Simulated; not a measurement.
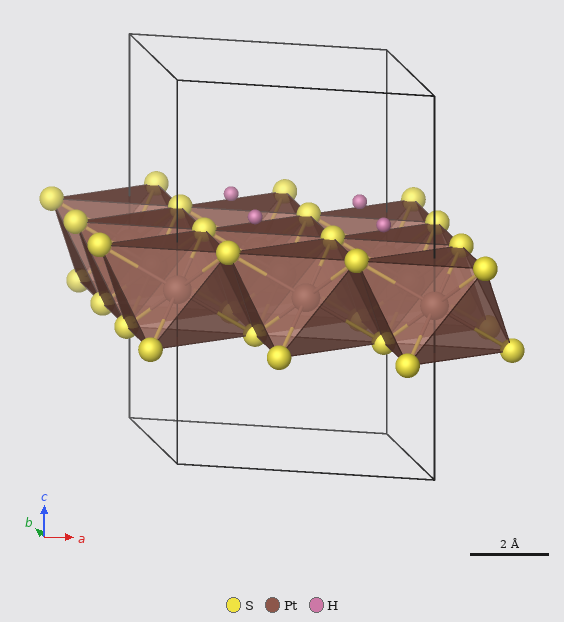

**Figure 1.** The structure (polyhedral view of the 2 × 2 repeat of the cell, with the vacuum cut short, seen slightly off an axis; polyhedra are completed across the faces of the cell). An atom can appear more than once, as a periodic image.

**Run report: PtHS2, single-point calculation (part 1 of 2)**

System: PtHS2 (slab, 4 atoms in the cell).
Method: DFT PBE+D3(BJ), scalar-relativistic, plane waves, PAW, PAW set soft_1, spin-polarised.

The structure derives from an entry of the Crystallography Open Database. Figures and captions count atoms from 1; the log counts them from 0 in places.

The program's output
```
Engine: dft, aarch64-unknown-linux-gnu
Pseudopotentials: kind: paw
Pseudopotential: S, paw, valence charge 6, recommended cutoff 420 eV (normal), [file]
Pseudopotential: Pt, paw, valence charge 18, recommended cutoff 420 eV (normal), [file]
Pseudopotential: H, paw, valence charge 1, recommended cutoff 420 eV (normal), [file]
Functional definition: PBE
  parameter kappa = 0.804
  parameter beta = 0.06672455060314922
  exchange = pbe_x(kappa = kappa, mu = beta*pi^2/3)
  correlation = pbe_c(beta = beta)
Crystal: 4 atoms, lattice volume = 211.631 Å³
Basis set: ecut = 420 eV, 4091 PW (Γ), exchange–correlation on 48×48×270 points (8 copies of the dense FFT grid, shifted against one another)
Bands: 20, of which v1, the nominal top of the filled ones, is band 16 counted from 1 (15 counted from 0)
Symmetry: 6 space group operations
k-points: 12 of 81 (time reversal used)
Non-local potential: S, projectors of the file, l = 0: 2, l = 1: 2, l = 2: 1
Non-local potential: Pt, projectors of the file, l = 0: 3, l = 1: 2, l = 2: 2, l = 3: 1
Non-local potential: H, projectors of the file, l = 0: 2, l = 1: 1
PAW form: soft (Blöchl's): semilocal exchange-correlation on the pseudo side does not see the compensation charge
PAW one-centre angular grid: S, 110 points (default); XC on 64 Gauss nodes
PAW one-centre angular grid: Pt, 590 points (default); XC on 64 Gauss nodes
PAW one-centre angular grid: H, 110 points (default); XC on 64 Gauss nodes
Starting moments: Σ|m| = 1 μB on 1 of 4 sites
Initial wavefunctions: pseudopotential atomic-orbital guess
Functional: x = pbe(κ = 0.804, μ = 0.2195149727645171), c = pbe(β = 0.06672455060314922)
SCF iter   1: F=—  HF=-14345.734574 eV  |F-HF|=—  |Δ(HF+E_count)|=         —  Δρ=2.70e-2 (↑2.37e-2 ↓2.70e-2)  dr2=6.61e0  dr2_m=2.78e-2  M=1.000 μB ∫|m|=1.011 μB  β_m=0.30  ethr=3.10e-3  p=-0.000 e·Å  D=-1.43e-6 V/Å  ΔV_dip=0.00 eV  dr2_dipole=1.82e-4  V_vac-E_F(+/−)=5.16/5.16 eV  ⟨swp⟩=10.2  Hψ=3433  notcnv=0
efield: sawtooth ramp at fractional position 0.7647 (placed from the atoms, in the widest stretch of the axis that holds none; the zero of the levels goes with the place), width 0.0400; the density the first Hamiltonian is built on has a dipole p = -0.000 e·Å; the dipole correction subtracts the counter field D = -1.43e-6 V/Å, which shifts the + side's vacuum level by +0.00 eV against the − side's; the planar-averaged density in the ramp window peaks in size at 4.8e-6 e/Å³
preconditioner: auto → none  [insulator: Δε(μ)=0.518 eV  Ē_g=9.269 eV  σ=0.050 eV  W_gap=1.00  n_scr=12 (ndim 8)  ℏωp=12.2 eV  f_vac=0.677  D(μ)=0.00/eV (n_scr^D=0)  ε∞_Penn≈2.7]
SCF iter   2: F=—  HF=-14344.953840 eV  |F-HF|=—  |Δ(HF+E_count)|=   7.81e-1  Δρ=1.28e-2 (↑1.28e-2 ↓1.14e-2)  dr2=1.89e0  dr2_m=4.35e-2  M=0.827 μB ∫|m|=0.854 μB  β_m=0.30  ethr=3.10e-3  p=0.006 e·Å  D=5.30e-3 V/Å  ΔV_dip=-0.10 eV  dr2_dipole=5.08e-3  V_vac-E_F(+/−)=6.17/6.28 eV  ⟨swp⟩=4.0  Hψ=1435  notcnv=0  defer=12  κ⁻¹=1.0e0(r=1)
preconditioner: auto → LDOS  [metal: Δε(μ)=0.050 eV  Ē_g=9.663 eV  σ=0.050 eV  W_gap=0.48  n_scr=12 (ndim 8)  ℏωp=12.2 eV  f_vac=0.679  D(μ)=1.65/eV (n_scr^D=6)]
spin=Collinear: LDOS preconditioning applied to the charge; magnetization (m = ρ↑ − ρ↓) channel mixes plain (no charge-response kernel on spin).
SCF iter   3: F=—  HF=-14344.675225 eV  |F-HF|=—  |Δ(HF+E_count)|=   2.79e-1  Δρ=7.59e-3 (↑7.22e-3 ↓7.59e-3)  dr2=1.47e-1  dr2_m=2.33e-2  M=0.827 μB ∫|m|=0.858 μB  β_m=0.30  ethr=3.10e-3  p=0.009 e·Å  D=7.59e-3 V/Å  ΔV_dip=-0.15 eV  dr2_dipole=1.14e-3  V_vac-E_F(+/−)=5.67/5.82 eV  ⟨swp⟩=3.3  Hψ=981  notcnv=0  defer=11  κ⁻¹=3.2e-3(r=2)
SCF iter   4: F=—  HF=-14344.694600 eV  |F-HF|=—  |Δ(HF+E_count)|=   1.94e-2  Δρ=4.18e-3 (↑3.21e-3 ↓4.18e-3)  dr2=2.92e-2  dr2_m=1.63e-2  M=0.827 μB ∫|m|=0.860 μB  β_m=0.30  ethr=4.74e-4  p=0.015 e·Å  D=1.32e-2 V/Å  ΔV_dip=-0.26 eV  dr2_dipole=3.93e-4  V_vac-E_F(+/−)=5.36/5.62 eV  ⟨swp⟩=3.5  Hψ=872  notcnv=0  defer=10  κ⁻¹=4.2e-4(r=3)
SCF iter   5: F=—  HF=-14344.715001 eV  |F-HF|=—  |Δ(HF+E_count)|=   2.04e-2  Δρ=3.05e-3 (↑2.21e-3 ↓3.05e-3)  dr2=1.03e-2  dr2_m=1.19e-2  M=0.827 μB ∫|m|=0.861 μB  β_m=0.30  ethr=9.43e-5  p=0.016 e·Å  D=1.37e-2 V/Å  ΔV_dip=-0.27 eV  dr2_dipole=1.28e-3  V_vac-E_F(+/−)=5.41/5.68 eV  ⟨swp⟩=2.2  Hψ=799  notcnv=0  defer=10  κ⁻¹=8.7e-5(r=4)
SCF iter   6: F=—  HF=-14344.730530 eV  |F-HF|=—  |Δ(HF+E_count)|=   1.55e-2  Δρ=2.68e-3 (↑1.63e-3 ↓2.68e-3)  dr2=1.12e-2  dr2_m=8.04e-3  M=0.821 μB ∫|m|=0.856 μB  β_m=0.30  ethr=3.33e-5  p=0.016 e·Å  D=1.33e-2 V/Å  ΔV_dip=-0.26 eV  dr2_dipole=1.73e-3  V_vac-E_F(+/−)=5.43/5.69 eV  ⟨swp⟩=1.6  Hψ=629  notcnv=0  defer=10  κ⁻¹=2.0e-6(r=5)
SCF iter   7: F=—  HF=-14344.747692 eV  |F-HF|=—  |Δ(HF+E_count)|=   1.72e-2  Δρ=2.93e-3 (↑9.25e-4 ↓2.93e-3)  dr2=4.57e-2  dr2_m=5.16e-3  M=0.798 μB ∫|m|=0.836 μB  β_m=0.30  ethr=3.33e-5  p=0.022 e·Å  D=1.87e-2 V/Å  ΔV_dip=-0.37 eV  dr2_dipole=5.97e-3  V_vac-E_F(+/−)=5.32/5.69 eV  ⟨swp⟩=2.7  Hψ=784  notcnv=0  defer=10  κ⁻¹=7.9e-7(r=6)
SCF iter   8: F=—  HF=-14344.751333 eV  |F-HF|=—  |Δ(HF+E_count)|=   3.64e-3  Δρ=2.07e-3 (↑2.07e-3 ↓1.97e-3)  dr2=5.87e-3  dr2_m=7.23e-3  M=0.717 μB ∫|m|=0.760 μB  β_m=0.30  ethr=3.33e-5  p=0.008 e·Å  D=6.69e-3 V/Å  ΔV_dip=-0.13 eV  dr2_dipole=1.36e-4  V_vac-E_F(+/−)=5.44/5.57 eV  ⟨swp⟩=2.4  Hψ=907  notcnv=0  defer=11  κ⁻¹=6.1e-7(r=7)
SCF iter   9: F=—  HF=-14344.758850 eV  |F-HF|=—  |Δ(HF+E_count)|=   7.52e-3  Δρ=2.20e-3 (↑2.20e-3 ↓2.11e-3)  dr2=2.05e-3  dr2_m=8.79e-3  M=0.632 μB ∫|m|=0.682 μB  β_m=0.30  ethr=1.89e-5  p=0.009 e·Å  D=7.70e-3 V/Å  ΔV_dip=-0.15 eV  dr2_dipole=1.98e-4  V_vac-E_F(+/−)=5.48/5.63 eV  ⟨swp⟩=2.2  Hψ=755  notcnv=0  defer=11  κ⁻¹=6.0e-7(r=8)
SCF iter  10: F=—  HF=-14344.767607 eV  |F-HF|=—  |Δ(HF+E_count)|=   8.76e-3  Δρ=2.12e-3 (↑2.12e-3 ↓2.11e-3)  dr2=1.92e-3  dr2_m=8.43e-3  M=0.574 μB ∫|m|=0.627 μB  β_m=0.30  ethr=6.61e-6  p=0.009 e·Å  D=7.69e-3 V/Å  ΔV_dip=-0.15 eV  dr2_dipole=1.39e-4  V_vac-E_F(+/−)=5.49/5.64 eV  ⟨swp⟩=2.0  Hψ=688  notcnv=0  defer=11  κ⁻¹=1.8e-6(r=8)
SCF iter  11: F=—  HF=-14344.775614 eV  |F-HF|=—  |Δ(HF+E_count)|=   8.01e-3  Δρ=2.05e-3 (↑1.98e-3 ↓2.05e-3)  dr2=2.10e-3  dr2_m=7.49e-3  M=0.529 μB ∫|m|=0.582 μB  β_m=0.30  ethr=6.21e-6  p=0.009 e·Å  D=7.61e-3 V/Å  ΔV_dip=-0.15 eV  dr2_dipole=1.21e-4  V_vac-E_F(+/−)=5.49/5.64 eV  ⟨swp⟩=2.0  Hψ=673  notcnv=0  defer=11  κ⁻¹=2.0e-5(r=8)
SCF iter  12: F=—  HF=-14344.782462 eV  |F-HF|=—  |Δ(HF+E_count)|=   6.85e-3  Δρ=1.85e-3 (↑1.71e-3 ↓1.85e-3)  dr2=2.44e-3  dr2_m=5.72e-3  M=0.509 μB ∫|m|=0.558 μB  β_m=0.30  ethr=6.21e-6  p=0.009 e·Å  D=7.66e-3 V/Å  ΔV_dip=-0.15 eV  dr2_dipole=7.95e-5  V_vac-E_F(+/−)=5.48/5.63 eV  ⟨swp⟩=2.0  Hψ=630  notcnv=0  defer=11  κ⁻¹=7.3e-6(r=8)
SCF iter  13: F=—  HF=-14344.787771 eV  |F-HF|=—  |Δ(HF+E_count)|=   5.31e-3  Δρ=1.65e-3 (↑1.32e-3 ↓1.65e-3)  dr2=2.79e-3  dr2_m=3.82e-3  M=0.506 μB ∫|m|=0.549 μB  β_m=1.20  ethr=6.21e-6  p=0.010 e·Å  D=8.92e-3 V/Å  ΔV_dip=-0.17 eV  dr2_dipole=1.46e-5  V_vac-E_F(+/−)=5.46/5.63 eV  ⟨swp⟩=1.9  Hψ=639  notcnv=0  defer=11
Mixer restart at iter 13: flushing history
spin-set hold released at iteration 13 (site moments contracting): the magnetisation degrees of freedom join the quasi-Newton model from the next iteration; the mixer history was flushed
SCF iter  14: F=—  HF=-14344.796343 eV  |F-HF|=—  |Δ(HF+E_count)|=   8.57e-3  Δρ=8.18e-4 (↑4.42e-4 ↓8.18e-4)  dr2=2.33e-3  dr2_m=4.81e-4  M=0.503 μB ∫|m|=0.529 μB  β_m=0.37  ethr=6.21e-6  p=0.010 e·Å  D=8.71e-3 V/Å  ΔV_dip=-0.17 eV  dr2_dipole=9.78e-5  V_vac-E_F(+/−)=5.42/5.59 eV  ⟨swp⟩=2.6  Hψ=863  notcnv=0  defer=10
density mixer auto → msr1: a metal under ldos (density of states about μ 0.73 of a free-electron gas's, 12 screened modes)
SCF iter  15: F=—  HF=-14344.797597 eV  |F-HF|=—  |Δ(HF+E_count)|=   1.25e-3  Δρ=4.98e-4 (↑2.49e-4 ↓4.98e-4)  dr2=1.25e-3  dr2_m=1.34e-4  M=0.488 μB ∫|m|=0.510 μB  β_m=0.69  ethr=6.21e-6  p=0.009 e·Å  D=8.04e-3 V/Å  ΔV_dip=-0.16 eV  dr2_dipole=7.70e-5  V_vac-E_F(+/−)=5.42/5.58 eV  ⟨swp⟩=2.0  Hψ=699  notcnv=0  defer=10
SCF iter  16: F=—  HF=-14344.798285 eV  |F-HF|=—  |Δ(HF+E_count)|=   6.88e-4  Δρ=1.45e-4 (↑8.03e-5 ↓1.45e-4)  dr2=1.45e-4  dr2_m=8.75e-6  M=0.462 μB ∫|m|=0.481 μB  β_m=0.79  ethr=4.02e-6  p=0.008 e·Å  D=7.03e-3 V/Å  ΔV_dip=-0.14 eV  dr2_dipole=1.33e-5  V_vac-E_F(+/−)=5.43/5.57 eV  ⟨swp⟩=2.0  Hψ=722  notcnv=0  defer=10
SCF iter  17: F=—  HF=-14344.798357 eV  |F-HF|=—  |Δ(HF+E_count)|=   7.11e-5  Δρ=7.62e-5 (↑6.85e-5 ↓7.62e-5)  dr2=1.87e-5  dr2_m=6.68e-6  M=0.447 μB ∫|m|=0.465 μB  β_m=0.79  ethr=4.66e-7  p=0.008 e·Å  D=6.74e-3 V/Å  ΔV_dip=-0.13 eV  dr2_dipole=6.47e-7  V_vac-E_F(+/−)=5.44/5.57 eV  ⟨swp⟩=2.2  Hψ=743  notcnv=0  defer=10
SCF iter  18: F=—  HF=-14344.798449 eV  |F-HF|=—  |Δ(HF+E_count)|=   9.20e-5  Δρ=5.29e-5 (↑4.41e-5 ↓5.29e-5)  dr2=2.53e-6  dr2_m=4.14e-6  M=0.440 μB ∫|m|=0.457 μB  β_m=0.81  ethr=6.02e-8  p=0.008 e·Å  D=6.79e-3 V/Å  ΔV_dip=-0.13 eV  dr2_dipole=1.45e-7  V_vac-E_F(+/−)=5.44/5.57 eV  ⟨swp⟩=2.2  Hψ=778  notcnv=0  defer=10
SCF iter  19: F=—  HF=-14344.798459 eV  |F-HF|=—  |Δ(HF+E_count)|=   1.09e-5  Δρ=3.59e-5 (↑3.43e-5 ↓3.59e-5)  dr2=1.12e-6  dr2_m=2.33e-6  M=0.435 μB ∫|m|=0.452 μB  β_m=0.91  ethr=8.15e-9  p=0.008 e·Å  D=6.84e-3 V/Å  ΔV_dip=-0.13 eV  dr2_dipole=2.34e-7  V_vac-E_F(+/−)=5.44/5.57 eV  ⟨swp⟩=3.4  Hψ=1042  notcnv=0  defer=10
SCF iter  20: F=—  HF=-14344.798468 eV  |F-HF|=—  |Δ(HF+E_count)|=   8.23e-6  Δρ=2.21e-5 (↑2.21e-5 ↓1.99e-5)  dr2=1.72e-6  dr2_m=7.83e-7  M=0.429 μB ∫|m|=0.445 μB  β_m=0.95  ethr=3.63e-9  p=0.008 e·Å  D=6.93e-3 V/Å  ΔV_dip=-0.13 eV  dr2_dipole=3.96e-7  V_vac-E_F(+/−)=5.44/5.57 eV  ⟨swp⟩=3.3  Hψ=1048  notcnv=0  defer=10
SCF iter  21: F=—  HF=-14344.798470 eV  |F-HF|=—  |Δ(HF+E_count)|=   2.71e-6  Δρ=9.60e-6 (↑9.60e-6 ↓9.14e-6)  dr2=1.67e-7  dr2_m=1.56e-7  M=0.425 μB ∫|m|=0.441 μB  β_m=0.98  ethr=3.63e-9  p=0.008 e·Å  D=7.01e-3 V/Å  ΔV_dip=-0.14 eV  dr2_dipole=2.41e-8  V_vac-E_F(+/−)=5.44/5.57 eV  ⟨swp⟩=3.0  Hψ=931  notcnv=0  defer=10
SCF iter  22: F=—  HF=-14344.798471 eV  |F-HF|=—  |Δ(HF+E_count)|=   7.87e-7  Δρ=2.93e-6 (↑2.62e-6 ↓2.93e-6)  dr2=9.50e-8  dr2_m=5.02e-9  M=0.421 μB ∫|m|=0.438 μB  β_m=0.83  ethr=3.23e-10  p=0.008 e·Å  D=7.06e-3 V/Å  ΔV_dip=-0.14 eV  dr2_dipole=9.71e-9  V_vac-E_F(+/−)=5.44/5.58 eV  ⟨swp⟩=18.4  Hψ=4742  notcnv=0
SCF iter  23: F=—  HF=-14344.798471 eV  |F-HF|=—  |Δ(HF+E_count)|=   2.62e-8  Δρ=5.37e-7 (↑5.37e-7 ↓4.78e-7)  dr2=2.40e-9  dr2_m=2.37e-10  M=0.422 μB ∫|m|=0.438 μB  β_m=0.84  ethr=3.06e-10  p=0.008 e·Å  D=7.06e-3 V/Å  ΔV_dip=-0.14 eV  dr2_dipole=8.35e-11  V_vac-E_F(+/−)=5.44/5.58 eV  ⟨swp⟩=11.8  Hψ=3728  notcnv=0
SCF iter  24: F=-14344.798471 eV  HF=-14344.798471 eV  |F-HF|=3.13e-9  |Δ(HF+E_count)|=   1.77e-8  Δρ=2.38e-7 (↑2.31e-7 ↓2.38e-7)  dr2=1.36e-10  dr2_m=7.78e-11  M=0.422 μB ∫|m|=0.438 μB  ethr=7.74e-12  p=0.008 e·Å  D=7.06e-3 V/Å  ΔV_dip=-0.14 eV  dr2_dipole=1.66e-12  V_vac-E_F(+/−)=5.44/5.58 eV  ⟨swp⟩=10.2  Hψ=3127  notcnv=0
SCF 1 converged in 24 iterations: F = -14344.798471 eV  dr2 = 1.36e-10
  greatest PAW one-centre occupation: 1.000 electrons in one spin orbital (limit 2), on the Pt atom at site 1 (counted from 0), in its partial waves of l = 0
```

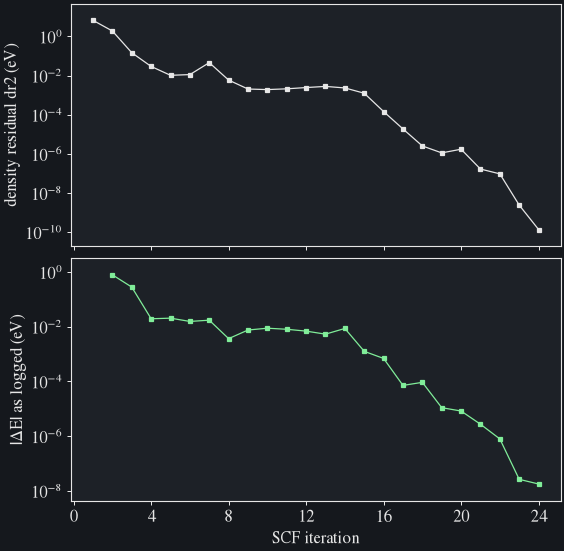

**Figure 2.** Convergence of the self-consistent field: density residual dr2 and size of the energy change against the SCF iteration. The residual comes down, with one marked jump up, by a factor of about 4, at step 7.

Timing: a run of the PBE+D3(BJ) single point behind this (4 atoms in its input) needed 44 s (wall time) on one thread of Arm Neoverse N1, with a peak memory of 0.42 GiB. The command was `dft run input.yaml --threads 1 --pin off --max-ram 3072MiB --backend cpu --events-out ev --progress --plain --runs-dir out`. The host was shared, so the time is rough. The program was a development build.
